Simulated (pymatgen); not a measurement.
# What a change of the lattice constants does to the lines of LiTi₂P₃O₁₂

LiTi₂P₃O₁₂ (space group R3̄c, No. 167), a = 8.511 Å and c = 20.843 Å. Kinematic patterns for X-rays of 1.39222 Å, computed for this cell and for copies with all axes scaled by −2.0 % and +1.0 %.

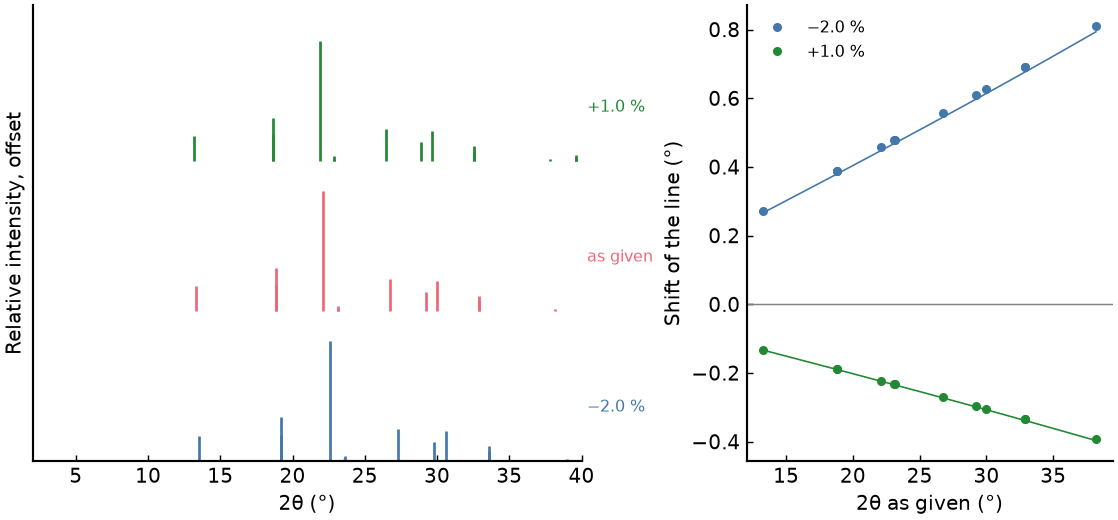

When every axis shrinks by 2.0 %, (012) at 13.29° moves by 0.27° and (208) at 38.20° by 0.81°. Differentiating Bragg's law gives Δ(2θ) = −2 tan θ · Δd/d (the curves on the right), so the same strain shifts lines at high angles most. That's why lattice constants are best taken from them.

Run times and hardware (pymatgen, X-ray powder pattern, LiTi2P3O12): 3 runs, 1.3 s each, on 1 thread of Arm Neoverse V2, shared host.
